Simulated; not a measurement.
# How the atoms sit in Mo₃Te₄

Mo₃Te₄ (space group R3̄, No. 148), a = 10.033 Å and c = 11.623 Å. This is the relaxed structure, by LDA.

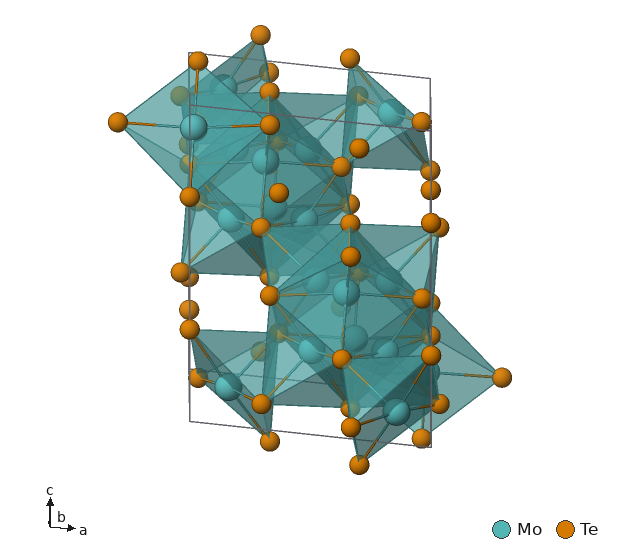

The Mo atoms sit inside the shaded polyhedra. The frame is the conventional cell. Atoms beyond the cell are drawn where they complete the neighbours of those inside.

Around each Mo lie five Te, at the corners of a square pyramid, 2.69–2.79 Å away. The MoTe₅ square pyramids share edges and corners with one another. The bonds link all atoms into one three-dimensional net.

The conventional cell holds 6 formula units in 1013.2 Å³, which makes a density of 7.85 g/cm³. The relaxed cell's volume is 3.3 % smaller than the measured one.

Cost of the run (cell relaxation, LDA, Te4Mo3, 14 atoms, k-mesh 5×5×5, cutoff 420 eV): 1.7 min of wall time on 4 threads of Arm Neoverse V1, shared host.
